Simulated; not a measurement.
Run report: SnSbNH₄O, single-point calculation

SnSbNH₄O, computed with RKS BLYP-D4/def2-TZVPP.

The geometry comes from this level: PBE0-D4/def2-TZVP.

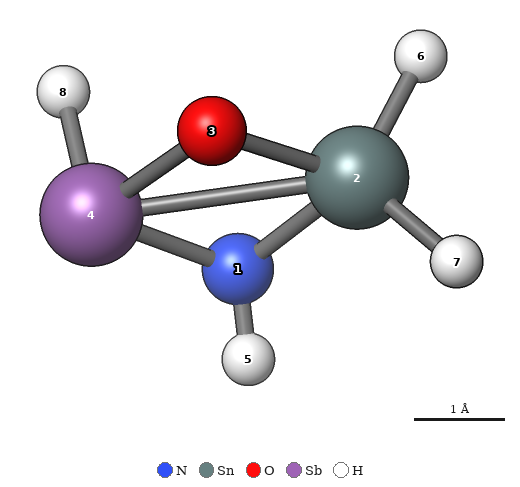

*The structure as given in the input (ball-and-stick view, seen at a tilt; atoms are numbered from 1 in the order of the input). Sticks mark near contacts.*

Key numbers

| quantity | value |
| --- | --- |
| outcome | converged |
| total energy | −15969.7233 eV |
| mean-field energy | −15969.2043 eV |
| dispersion energy | −0.5189 eV |
| SCF solution under orbital rotations | stable |
| HOMO | −5.32 eV |
| LUMO | −2.30 eV |
| hardware | 4 threads of Arm Neoverse V1, 23 GiB of memory available, shared host |
| wall time | 2.5 s (CPU time 8.9 s) |
| peak memory | 0.28 GiB |

Input file
```yaml
crystal:
  periodic: [false, false, false]
  atoms:
    - {symbol: N, position_ang: [-1.026109, -0.071038, -0.679614]}
    - {symbol: Sn, position_ang: [0.585832, 0.966366, 0.047484]}
    - {symbol: O, position_ang: [1.241640, -0.827838, 0.599642]}
    - {symbol: Sb, position_ang: [-0.296691, -1.891602, -0.050821]}
    - {symbol: H, position_ang: [-1.188193, -0.012131, -1.678896]}
    - {symbol: H, position_ang: [0.233167, 1.937683, 1.404009]}
    - {symbol: H, position_ang: [1.593694, 1.735418, -1.098970]}
    - {symbol: H, position_ang: [-1.143332, -1.836859, 1.457177]}
basis:
  gaussian: {orbitals: def2-TZVPP}
hamiltonian: {xc: {name: BLYP}, dispersion: d4}
output: {orbitals: {seedname: orbitals}}
```

Launch command:
```bash
dft run in.yaml --threads 4 --pin off --events-out ev --progress --plain --max-ram 10444MiB
```

Log
```
Functional definition: BLYP
  name "BLYP"
  cite "Becke, Phys. Rev. A 38, 3098 (1988) doi:10.1103/PhysRevA.38.3098"
  cite "Lee, Yang & Parr, Phys. Rev. B 37, 785 (1988) doi:10.1103/PhysRevB.37.785"
  parameter beta = 0.0042
  parameter a = 0.04918
  parameter b = 0.132
  parameter c = 0.2533
  parameter d = 0.349
  exchange = b88_x(beta = beta)
  correlation = lyp_c(a = a, b = b, c = c, d = d)
1313 factors; their error is unknown
mean field evaluation 1: about -15946.4954 eV, gradient 1.1e2 eV
mean field evaluation 2: about -15687.0108 eV, gradient 2.6e2 eV
mean field evaluation 4: about -15962.4359 eV, gradient 5.8e1 eV
mean field evaluation 8: about -15969.2188 eV, gradient 8.4e-1 eV
mean field evaluation 16: about -15969.2040 eV, gradient 4.6e-3 eV
mean field -15969.20395647 eV, -586.8574210850 hartree, gradient 3.9e-5 eV, S^2 0.000000; 0 other end points of the search recorded, 0 dependent functions left out
reference -15969.20433748 eV, -586.8574350868 hartree; 32, 32 occupied and 186, 186 virtual orbitals, 1313 factors
Total energy: -15969.72326552 eV, -586.8765053405 hartree
```

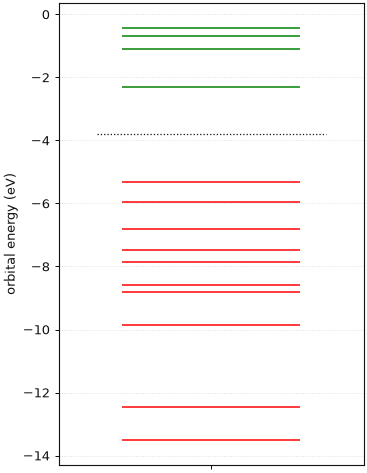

*Orbital energies near the frontier; the dotted line parts filled from empty levels, and levels within 0.02 eV of each other stand side by side.*

Highest filled −5.32 eV, lowest empty −2.30 eV, 3.02 eV apart.
